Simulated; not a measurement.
# SrAlGeH: what the electrons do

Space group P3m1. The cell comes from a database of computed structures, not from a measurement.

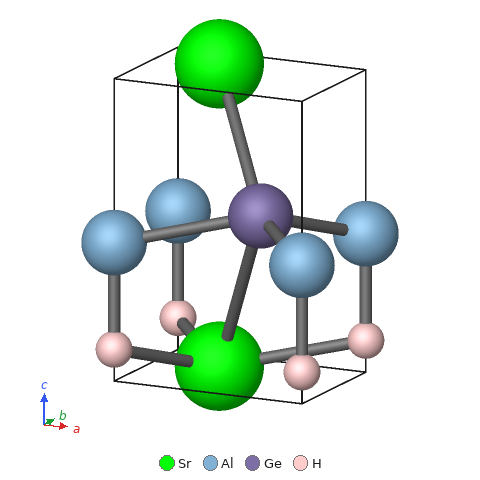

The conventional cell.

Input file:

```
crystal:
  lattice:
    - [4.2657904268, 0.0, 0.0]
    - [-2.1328952134, 3.6942828768, 0.0]
    - [0.0, 0.0, 4.967268]
  atoms:
    - { symbol: Sr, position: [0.33333333, 0.66666667, 0.004601] }
    - { symbol: Al, position: [0.0, 0.0, 0.458049] }
    - { symbol: Ge, position: [0.66666667, 0.33333333, 0.561296] }
    - { symbol: H, position: [0.0, 0.0, 0.105252] }
basis:
  ecutwfc: 420
  fft_grid_basis: typed
kpoints:
  mp_grid: { grid: [9, 9, 8] }
hamiltonian:
  xc: pbe
  pseudopotentials: { kind: paw }
scf:
  occupations: { method: gaussian, width: 0.05 }
output:
  forces: true
  stress: true
  eigenvalues: true
  bader: true
  write_density: true
  volumetric_format: npy
  elf: true
```

Command:

```sh
dft run input.yaml --threads 1 --pin off --max-ram 2560MiB --backend cpu --events-out ev --progress --plain --runs-dir out
```

The picture shows the conventional cell (a = 4.27 Å, b = 4.27 Å, c = 4.97 Å, α = 90.00°, β = 90.00°, γ = 120.00°).

The calculation used an electronic-structure code, DFT PBE, scalar-relativistic, plane waves, PAW.

Core electrons are frozen (PAW), so the maps are meaningful between the atoms, not at the nuclei.

## 1. Bonding charge

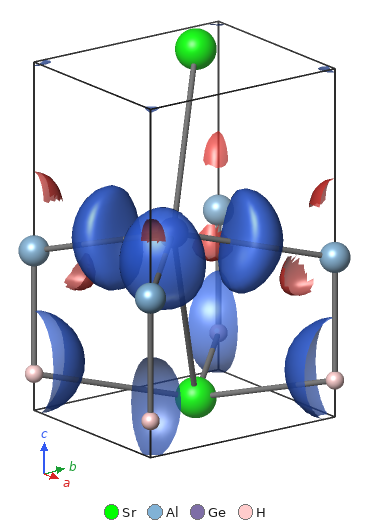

Bonding charge density, ρ(crystal) − Σ ρ(neutral atoms): blue surfaces at +0.05 and red ones at −0.05 e/Å³, in the conventional cell seen slightly off an axis (the regions close to the nuclei are left out). Cores are masked to 1.0 Å (Sr), 0.8 Å (Al), 0.8 Å (Ge) and 0.4 Å (H).

> Describe the bonding charge.

Al–H (1.75 Å): Δρ is +0.06 e/Å³ at the midpoint (close to a masked core, so read it with care).
- H–Sr (2.51 Å): Δρ is −0.005 e/Å³ at the midpoint (close to a masked core, so read it with care).
- Al–Ge (2.52 Å): Δρ is +0.1 e/Å³ at the midpoint, where it peaks: bond charge of a polar bond.
- Ge–Sr (3.30 Å): Δρ is +0.008 e/Å³ at the midpoint.
- Over the whole cell, outside the masked cores, the largest gain, 0.2 e/Å³, lies 0.5 Å from a hydrogen nucleus and 1.2 Å from an aluminium one, and the largest loss, 0.06 e/Å³, lies 0.9 Å from an aluminium nucleus.
- In all about 0.20 e an atom is rearranged against the free atoms.
- Bader charges: Sr +1.36, Al +1.66, Ge −2.19 and H −0.83 e.

## 2. States by energy

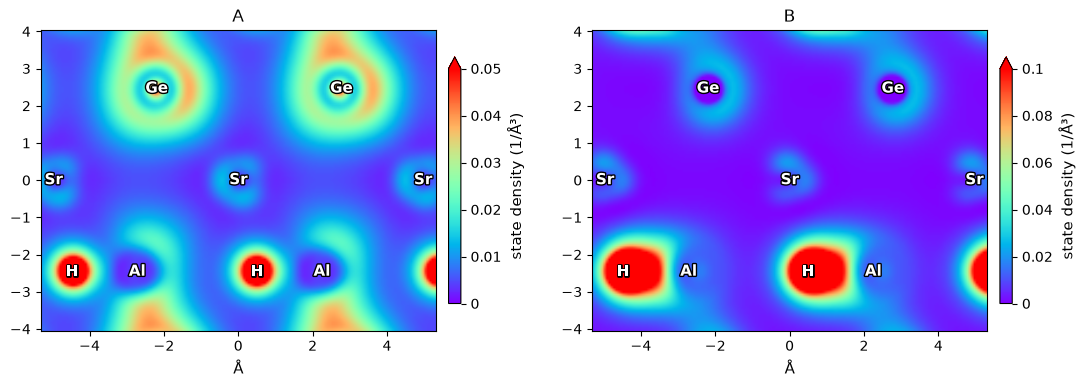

SrAlGeH: densities of the states in two energy windows, on the (110) plane of the conventional cell.

> Match the panels to the energy ranges (zero at the valence-band maximum): −6.3 to −4.6 eV and −4.0 to 0.0 eV.

Panel A: −4.0 to 0.0 eV, the whole upper valence band, mainly Ge 4p (55 %), Al 3p (25 %) and H 1s (10 %).
Panel B: −6.3 to −4.6 eV, a separate group of bands, mainly H 1s (35 %), Al 3s (20 %) and Al 3p (15 %).
The characters are Löwdin shares on a minimal set of atomic orbitals.

## 3. Change of volume

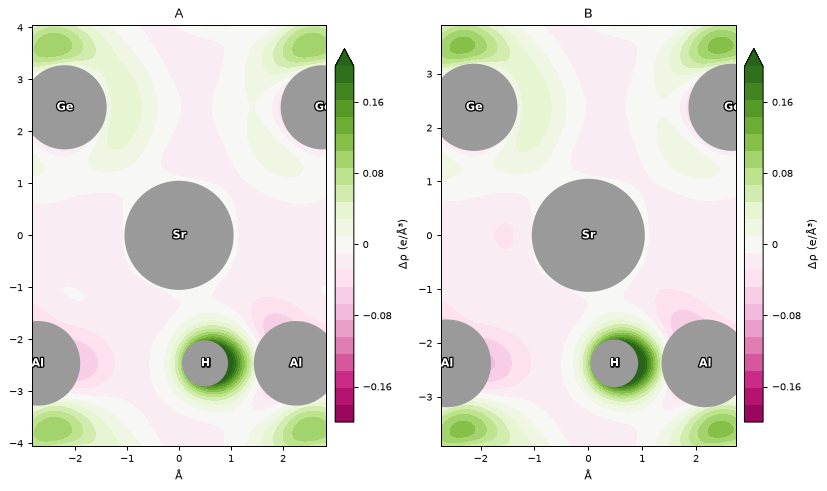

SrAlGeH: deformation density on the (110) plane of the conventional cell at two volumes, with the same fractional coordinates and one colour scale. Grey discs cover the cores. Panel B has 90 % of the volume of panel A.

> How do bonds, bonding charge and pressure respond to this change of volume?

From A to B, Al–Ge goes from 2.52 to 2.43 Å, and Δρ at its midpoint from +0.1 to +0.11 e/Å³. The pressure is 0.2 GPa in A and 7.4 GPa in B. Bader charges in A: Sr +1.36, Al +1.66, Ge −2.19 and H −0.83 e; in B: Sr +1.32, Al +1.79, Ge −2.29 and H −0.82 e. The rearranged charge is 0.20 e an atom in A and 0.20 e in B.

## 4. Taking out a sublattice

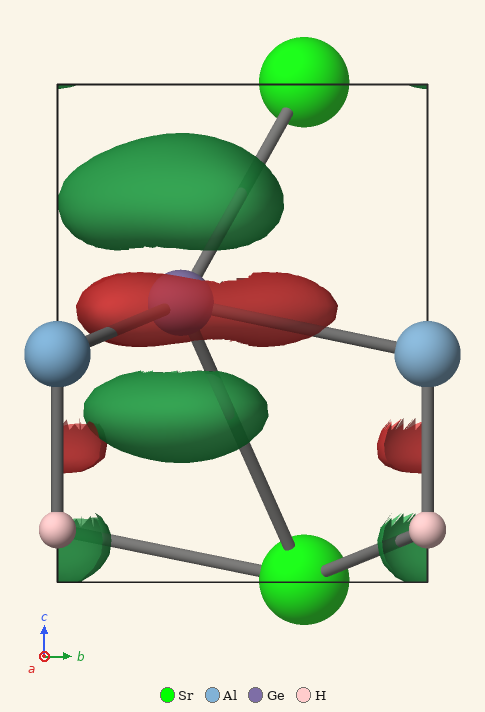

Density of the crystal less the densities of its Sr sublattice and of the rest (Al, Ge and H), each computed alone with the atoms in place (the rest with spin, the Sr sublattice without): green surfaces at +0.03 and red ones at −0.03 e/Å³, in the conventional cell seen along the a axis (the regions close to the nuclei are left out). Cores are masked to 1.0 Å (Sr), 0.8 Å (Al), 0.8 Å (Ge) and 0.4 Å (H).

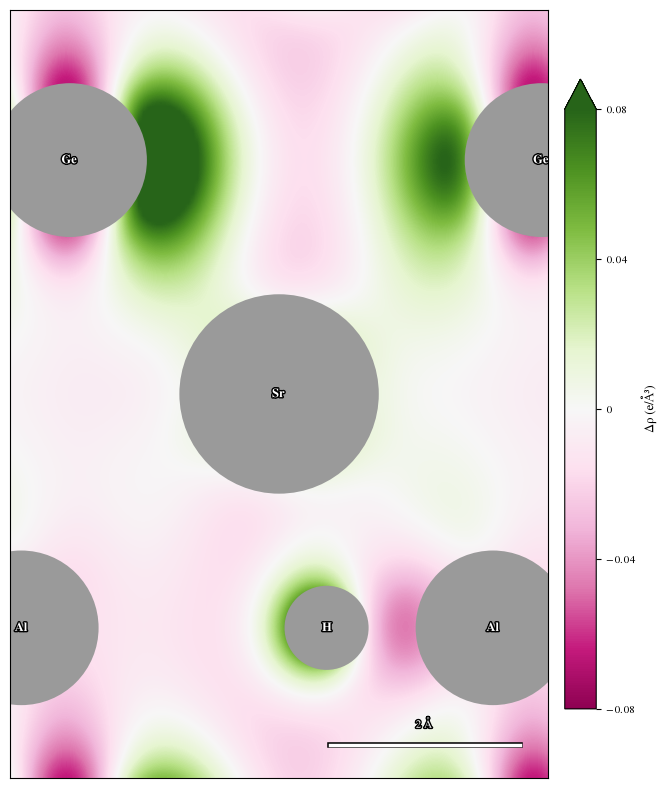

The same field as a map on the (110) plane of the conventional cell, with grey discs over the atomic cores.

> How does charge move when the Sr sublattice is put in?

Over the whole cell, outside the masked cores, the largest gain, 0.13 e/Å³, lies 0.9 Å from a germanium nucleus, and the largest loss, 0.06 e/Å³, lies 0.9 Å from a germanium nucleus and 1.6 Å from an aluminium one. About 0.6 e is rearranged for each Sr atom. By Bader's partition Sr carries +1.36 e, so it gives electrons to the rest.

> How much energy binds the Sr sublattice to the rest, with both frozen?

E(crystal) − E(Sr sublattice) − E(rest) is −4.2 eV for each Sr atom (negative: bound). The references are the frozen sublattices, not the elements, so this isn't a formation energy. A moment in a sublattice run without spin would make it less negative.

## 5. Putting it together

The two pressures give a mean stiffness −ΔP/Δln V of about 69 GPa over this range, with the atoms held at their fractional positions.

Time and hardware: 5 timed runs behind this took 8.1 s to 3.2 min of wall time each (median 77 s), on one thread of Arm Neoverse N1. The hosts were shared, so the times are rough. The program was a development build.
